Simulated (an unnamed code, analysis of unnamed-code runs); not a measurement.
# The complex N_C-V_Si in SiC (F-43m) at charge 0, part 2 of 2

Aim: the structure, spin and electronic states of N_C-V_Si in SiC (F-43m) with charge 0. The model is a cell of 64 host atoms with 1 site emptied and 1 N put on a site of the host.

unnamed code; plane-wave PAW DFT, r2SCAN; relaxation and single points of a defect supercell.

So far: The starting structure; Relaxation, r2SCAN.

## Step 2: Relaxation, r2SCAN (continued)

Level of this step: plane-wave PAW DFT, r2SCAN; relaxation of all atoms of a defect supercell (unnamed code).

Relaxation path:

```csv
step,energy less that of the first step (eV),largest force component (eV/Å)
1,0.0000,2.0605
2,-2.2900,1.2590
3,-3.0017,0.0786
4,-3.0028,0.0637
5,-3.0047,0.0040
6,-3.0047,0.0040
```

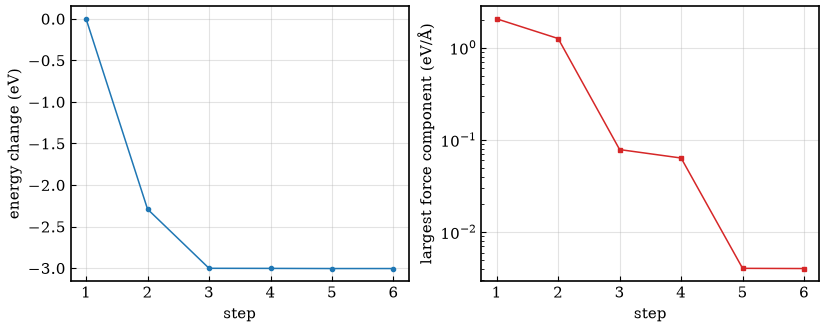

Energy and largest force along the relaxation.

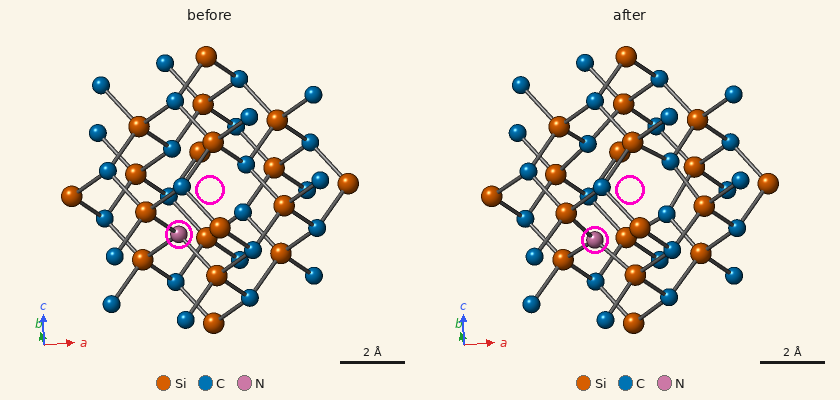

Before and after: the atoms that start within 5 Å of the centre. N8, which moves most, is ringed if it is among them. A ring with no atom in it marks the empty centre.

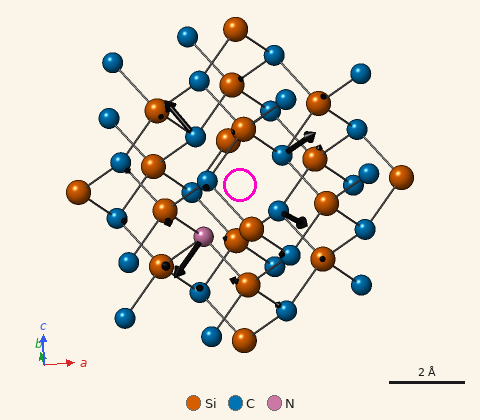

Displacements in the relaxation from the typed sites near the centre, exaggerated, the mean shift taken out; the longest in the cell stands for 0.24 Å. A ring marks the centre wherever it is empty.

The atoms that moved most (Å, from the sites as typed, ahead of the random displacement, the mean shift of all atoms taken out):

```csv
atom,dx,dy,dz,length
N8,-0.138,-0.136,0.138,0.238
C31,-0.116,0.126,-0.135,0.218
C46,0.135,0.126,0.116,0.218
C53,0.126,-0.107,-0.126,0.208
Si34,-0.044,0.014,-0.012,0.047
Si19,0.012,0.014,0.044,0.047
Si12,0.011,-0.044,-0.011,0.047
C38,-0.024,0.020,0.002,0.032
```

The largest force component ends at 0.0040 eV/Å, within the tolerance of 0.01 eV/Å. The energy fell by 3.00 eV, counted from the randomly displaced start.

Neighbours of the ideal centre at the end:

```csv
atom,distance (Å)
C53,2.090
C31,2.102
C46,2.107
N8,2.127
Si19,3.063
Si34,3.066
Si12,3.070
Si50,3.071
Si51,3.074
Si27,3.075
Si42,3.078
Si28,3.081
Si44,3.087
Si57,3.092
Si59,3.093
Si58,3.094
```

## Step 3: Levels and charges at this geometry

The relaxed structure is kept and the sampling changed to a 2×2×2 shifted mesh. This run also reports how far each state near the gap is spread, and the spin density at the nuclei.

The sampling is now a 2×2×2 shifted mesh.

q0_M1.point/input.yaml

```yaml
crystal:
  checkpoint: "../q0_M1.relax_smeared.run"
  host: checkpoint
basis:
  ecutwfc: 500
  xc_grid: 2
hamiltonian:
  xc: r2scan
kpoints:
  mp_grid: { grid: [2, 2, 2], shift: [0.5, 0.5, 0.5] }
magnetization:
  spin_polarized: true
  initial_magnetization: 1
  spin_locking: { lock_magnetization: hard }
scf:
  occupations: { method: fermi_dirac, width: 0.01 }
  max_iter: 60
output:
  forces: true
  eigenvalues: true
  charged_corrections:
    epsilon: 7.01
    static_epsilon: 10.34
    defect_position: [0.5, 0.5, 0.5]
  eigenstates: { localisation: true }
  populations: true
  efg: {}
  band_densities: [{ bands: [v1, v1] }, { bands: [c1, c1] }]
  write_density: true
  write_potential: true
  volumetric_format: npy
checkpoint:
  read: "../q0_M1.relax_smeared.run"
  write: "../q0_M1.point.run"
  compress: false
  write_wavefunctions: false
  write_every: 100000
```

Started as:

```console
$ dft run input.yaml --threads 4 --pin off --max-ram 8478MiB --backend cpu --events-out ev --progress --plain --runs-dir out
```

Numbers of over 12 decimals in the logs are rounded to 6 here.

What it wrote:

```text
[...]
Warning: at least one further symmetry operation maps every atom of the structure, as the run holds it, onto an atom to within 4.00e-5 (fractional), and is not used: no operation is sought that the atoms, as the run holds them, miss by more than 2.00e-5, [...]
[...]
crystal.checkpoint: the structure is that of <dir>, a `relax` run, at its step 6: its result, under r2scan at a charge of 0 e; 63 atoms read, 0 with a starting moment; crystal.structure_sha256 for this input is
[...]
Crystal: 63 atoms, lattice volume = 661.487 Å³
Basis set: ecut = 500 eV, 16831 PW (Γ), exchange–correlation on 128×128×128 points (8 copies of the dense FFT grid, shifted against one another)
Bands: 190, of which v1, the nominal top of the filled ones, is band 127 counted from 1 (126 counted from 0)
Symmetry: 1 space group operations
[...]
k-points: 4 of 8 (time reversal used)
[...]
Stability of the state it starts from, as read at its close in the collinear treatment: not read, because the mixer in use, unlike msr1, does not test its closes by its own steps (another_mixer); its run was given moments
Starting moments: Σ|m| = 1 μB on 63 of 63 sites; this step starts from the density that it was given
[...]
SCF iter  10: F=-28012.232081 eV  HF=-28012.232081 eV  |F-HF|=9.30e-9  |Δ(HF+E_count)|=   2.83e-8  Δρ=9.94e-7 (↑9.94e-7 ↓9.60e-7)  dr2=2.47e-8  dr2_τ=1.95e-10  dr2_m=9.79e-10  M=1.000 μB ∫|m|=3.032 μB  ethr=3.95e-11  ⟨swp⟩=13.0  Hψ=9368  notcnv=0
SCF 1 converged in 10 iterations: F = -28012.232081 eV  dr2 = 2.47e-8
[...]
this state was not tested for a lower state beside it, because the mixer in use, unlike msr1, does not test its closes by its own steps (another_mixer; see scf.mixing.algorithm and scf.lower_state_search)
SCF converged after 10 iterations
Magnetization: 1.0000 μB (127.0000 up, 126.0000 down)
Absolute magnetization: 3.0379 μB (∫|ρ↑−ρ↓|, with the PAW one-centre terms)
[...]
Per-site moments (μB) at R_I (Å): [(-1.8107079623251963e-5, 0.776421), (-5.211490384077258e-5, 0.776889), (-5.215851241974375e-5, 0.776846), [... 60 left out ...]
Free energy (F): -28012.232081 eV
[...]
Internal energy: -28012.232081 eV  (E = F + TS)
E sigma→0 (E₀):  -28012.232081 eV
Fermi energy:    9.747013 (↑ 9.833852, ↓ 9.660513) eV
[...]
--- Forces (eV/Å), atoms counted from 1 ---
  atom   1  Si    -0.00020088     0.00435441    -0.00070735
  atom   2  Si     0.00891268     0.00186199    -0.00736500
  [... 5 atoms left out ...]
  atom   8  N      0.12899144     0.13190095    -0.12969996
  [... 3 atoms left out ...]
  atom  12  Si     0.00694702    -0.07536535    -0.00702526
  [... 6 atoms left out ...]
  atom  19  Si     0.00735275    -0.00003922     0.07222307
  [... 7 atoms left out ...]
  atom  27  Si    -0.06545580     0.06920924    -0.04648716
  [... 3 atoms left out ...]
  atom  31  C      0.09476317    -0.09614520     0.07539813
  [... 2 atoms left out ...]
  atom  34  Si    -0.07060043     0.00015996    -0.00696795
  [... 11 atoms left out ...]
  atom  46  C     -0.07543031    -0.09473819    -0.09600471
  [... 3 atoms left out ...]
  atom  50  Si     0.08422793    -0.04329070    -0.03279265
  atom  51  Si     0.03177333    -0.04341129    -0.08355275
  [... 1 atom left out ...]
  atom  53  C     -0.08493172     0.11622330     0.08508371
  [... 10 atoms left out ...]
  max |Σ_I F_I| component: 3.34e-3 eV/Å
--- PAW observables at the nuclei: V_zz in 10²¹ V/m², potentials from the cell's mean, atoms counted from 1 ---
  [... 14 lines on atoms farther from the defect left out ...]
  atom   8  N  V_zz =    -5.231525   η = 0.0010   by run symmetry: allowed
            electrostatic potential = -516.868932 V   contact ρ = 1409.084875 e/Å³   contact ρ_s (e/Å³): all electrons +0.057414, valence +0.077405
  [... 6 lines on atoms farther from the defect left out ...]
  atom  12  Si V_zz =    +1.712575   η = 0.3605   by run symmetry: allowed
[...]
atom  19  Si V_zz =    +1.727288   η = 0.3506   by run symmetry: allowed
[...]
atom  27  Si V_zz =    -1.334891   η = 0.6995   by run symmetry: allowed
[...]
atom  31  C  V_zz =    +3.619531   η = 0.0177   by run symmetry: allowed
[...]
atom  34  Si V_zz =    +1.725089   η = 0.3511   by run symmetry: allowed
[...]
atom  46  C  V_zz =    +3.619389   η = 0.0177   by run symmetry: allowed
[...]
atom  50  Si V_zz =    -1.226440   η = 0.8466   by run symmetry: allowed
[...]
atom  51  Si V_zz =    -1.225411   η = 0.8453   by run symmetry: allowed
[...]
atom  53  C  V_zz =    +4.126320   η = 0.0166   by run symmetry: allowed
[...]
--- Band table (eV; the first three rows and the last of 8) ---
[...]
[... further k-points left out ...]
--- Löwdin populations: 63 sites ---
  site symbol       q [e]    m [muB]
     0     Si      2.8971    -0.0001
     1     Si      2.8969    -0.0002
  [... 5 atoms left out ...]
     7      N      5.9410     0.0163
  [... 3 atoms left out ...]
    11     Si      2.7973    -0.0028
  [... 6 atoms left out ...]
    18     Si      2.7973     0.0004
  [... 7 atoms left out ...]
    26     Si      2.8916    -0.0279
  [... 3 atoms left out ...]
    30      C      4.8000     0.7979
  [... 2 atoms left out ...]
    33     Si      2.7973     0.0004
  [... 11 atoms left out ...]
    45      C      4.8000     0.7980
  [... 3 atoms left out ...]
    49     Si      2.8907     0.0256
    50     Si      2.8907     0.0256
  [... 1 atom left out ...]
    52      C      4.7885    -0.7534
  [... 10 atoms left out ...]
  spilling = 0.010580 (of n_electrons = 253.000000)
--- Band densities, each state counted as filled ---
  window                                       electrons  max residual (eV)  cut levels
  bands: [v1, v1]                    1.000000 + 1.000000             2.1e-4           0
  bands: [c1, c1]                    1.000000 + 1.000000             3.1e-4           0
```

It took 2.6 min on 4 threads of Arm Neoverse V1, shared host; peak memory 3.6 GiB.

Reading the cycles: dr2 is the Hartree energy of the density residual (eV), the measure of convergence; HF is the Harris–Foulkes estimate of the energy, which meets the free energy F at convergence.

Under r2SCAN at a 2×2×2 shifted mesh the largest force component on this structure is 0.13 eV/Å, so it isn't at rest in these settings.

From eigenstates.tsv, first k-point; energies on the run's zero. The participation number counts the atoms that a state is spread over, of 63; bands count from 0.

```csv
spin,band,energy (eV),occupation,participation,largest share on,share
down,120,8.236,1.00,8.7,N8,0.31
down,121,8.248,1.00,35.6,C22,0.06
down,122,8.431,1.00,42.7,C55,0.04
down,123,8.465,1.00,15.0,C53,0.23
down,124,8.676,1.00,44.2,C6,0.04
down,125,8.745,1.00,40.5,C53,0.07
down,126,10.385,0.00,7.7,C31,0.24
down,127,11.157,0.00,5.8,C31,0.29
down,128,11.827,0.00,58.5,Si4,0.02
down,129,11.849,0.00,59.1,Si9,0.02
down,130,11.860,0.00,58.9,Si12,0.02
up,121,8.214,1.00,10.0,N8,0.28
up,122,8.289,1.00,34.5,N8,0.07
up,123,8.412,1.00,42.8,C30,0.04
up,124,8.592,1.00,39.6,C61,0.05
up,125,8.669,1.00,44.9,C5,0.04
up,126,9.181,1.00,9.8,C31,0.21
up,127,10.724,0.00,3.5,C53,0.52
up,128,11.818,0.00,59.0,Si4,0.02
up,129,11.820,0.00,58.7,Si2,0.02
up,130,11.847,0.00,58.1,C53,0.03
up,131,13.108,0.00,56.4,Si1,0.03
```

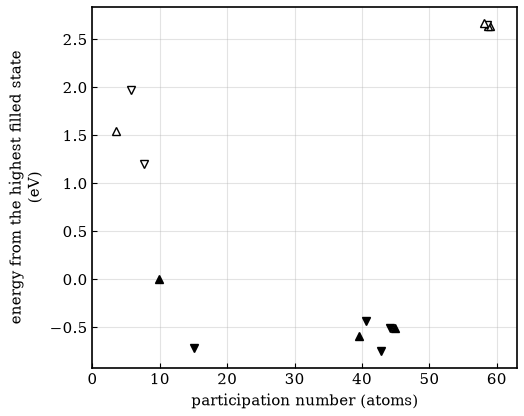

States next to the filling edge at the first k-point: energy against spread. Filled marks are occupied, open marks empty; triangles up and down are the spins.

Under r2SCAN at the first k-point of a 2×2×2 shifted mesh, the highest filled state is spin up, spread over 10 of 63 atoms, and the lowest empty one, 1.20 eV above it, is spin down, spread over 8 of 63 atoms.

Löwdin populations of the atoms near the centre, and their excess over far atoms of the same element, which can also hold differences between inequivalent host sites (the log counts sites from 0):

```csv
atom,distance from the centre (Å),electrons,excess
C53,2.09,4.788,-0.229
C31,2.10,4.800,-0.217
C46,2.11,4.800,-0.217
N8,2.13,5.941,-
Si19,3.06,2.797,-0.101
Si34,3.07,2.797,-0.101
Si12,3.07,2.797,-0.101
Si50,3.07,2.891,-0.008
```

The largest moments in the atoms' spheres: C46 0.40, C31 0.40, C53 -0.37, C30 0.03, C47 0.03, C48 0.03 μB.

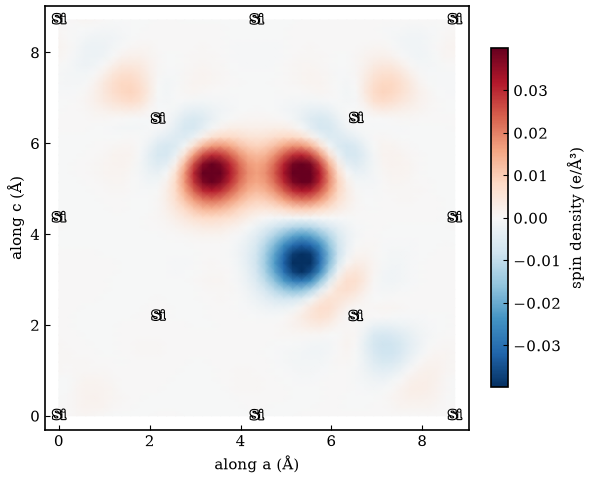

Spin density in the ac plane at fractional y = 0.500, through the centre, with atoms of Si within 0.45 Å of it.

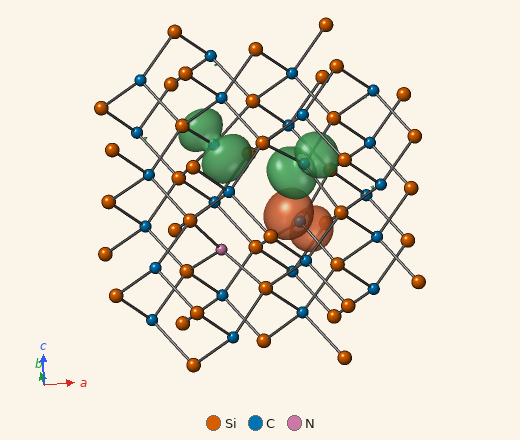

Surfaces of spin density = ±0.073 e/Å³, which hold about 50 % of the integral of its size. The two colours are the two signs. Atoms within 5.5 Å of the centre are drawn.

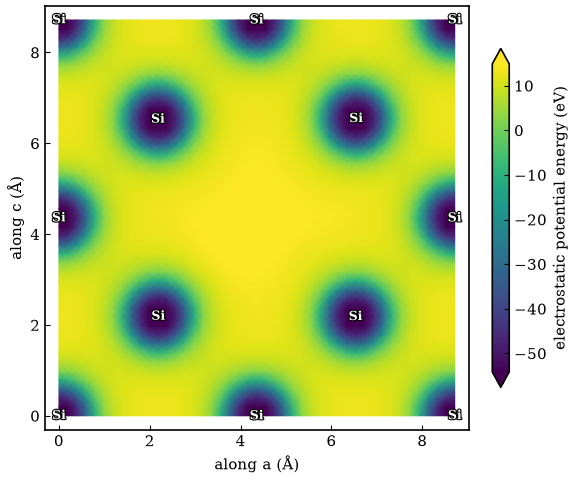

Electrostatic potential energy in the ac plane at fractional y = 0.500, through the centre, with atoms of Si within 0.45 Å of it. With pseudopotentials it is smooth inside the atoms' cores, unlike the true potential.

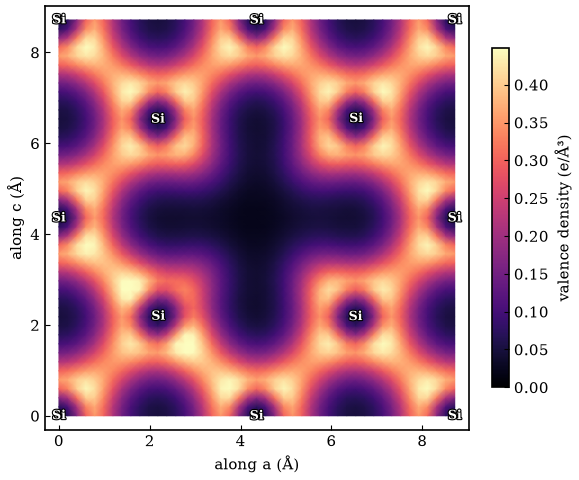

Valence density in the ac plane at fractional y = 0.500, through the centre, with atoms of Si within 0.45 Å of it. It is the smooth field of the valence electrons, not physical close to the nuclei.

From the caveats of place-levels on the r2SCAN run of this state at a 2×2×2 shifted mesh, each cut to its opening words:

- charge 0 (1 μB): flagged: stability check not made

## Step 4: Outcome

* charge: 0
* total moment: 1.00 μB, locked in the input
* energy gained in the first finished relaxation of this state as set up: 3.00 eV, from the randomly displaced start
* largest displacement from the ideal sites: 0.24 Å
* atoms nearest to the centre: C 2.09, C 2.10, C 2.11, N 2.13, Si 3.06, Si 3.07, Si 3.07, Si 3.07, Si 3.07, Si 3.08, Si 3.08, Si 3.08, Si 3.09, Si 3.09 Å
* highest filled state at the first k-point: spin up, spread over 10 of 63 atoms
* lowest empty state at the first k-point: 1.20 eV above it, spin down, spread over 8 of 63 atoms

At charge 0 the cell relaxes by 3.00 eV from its start (a figure that depends in part on that start) in its first finished relaxation; after the last one (r2SCAN) atoms stand up to 0.24 Å from the ideal sites; at the first k-point the highest filled state is spread over 10 of 63 atoms and the lowest empty one lies 1.20 eV above it. place-levels (r2SCAN) holds charge 0 at 1 μB, and puts (0/−1) at 1.19 eV above the valence top, with a gap of 1.71 eV. The energy fell by 3.005 eV from the randomly displaced start; against the sites as typed, N8 ends farthest off, by 0.24 Å, once the mean shift is taken out. Limits: the images are only 8.7 Å apart; r2SCAN makes the gap too small and tends to spread out bound carriers; force components of up to 0.13 eV/Å remain in a run at the final settings.

[Logs are printed without paths, hosts, clocks, repeated set-up lines and the standing remarks that a program may print on its own settings, such as how far it seeks lower states.]

[Hosts, paths, dates, database ids (printed as entryN), source tags and the programs' standing remarks are cut or masked in the printed files.]

[A defect's name tells the site on which it was built; relaxed atoms can leave that site.]

[For some hosts the program warned that the k-mesh of the response run may be too coarse for force constants and the static dielectric constant; such warnings are not shown here.]
